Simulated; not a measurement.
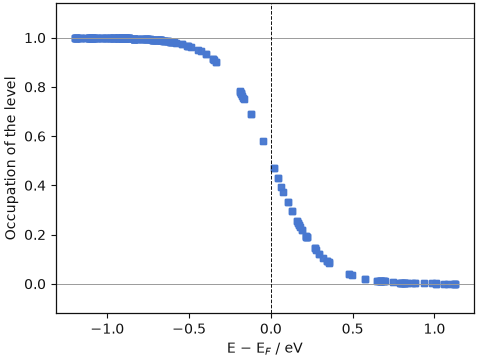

Occupations of the one-electron levels of the k mesh against their energy, from a run on ScCo, space group Pm-3m (No. 221), 4 atoms in the cell, with the program.

> Name the smearing function and its width.

Fermi-Dirac smearing with a width of 0.15 eV. The occupations stay between 0 and 1 and have long exponential tails; the slope at the Fermi level is 1/(4 × width).

Run time: the run behind this (4 atoms in its input) took 8.3 s on one thread of Arm Neoverse V2. The host was shared, and the program was a development build.
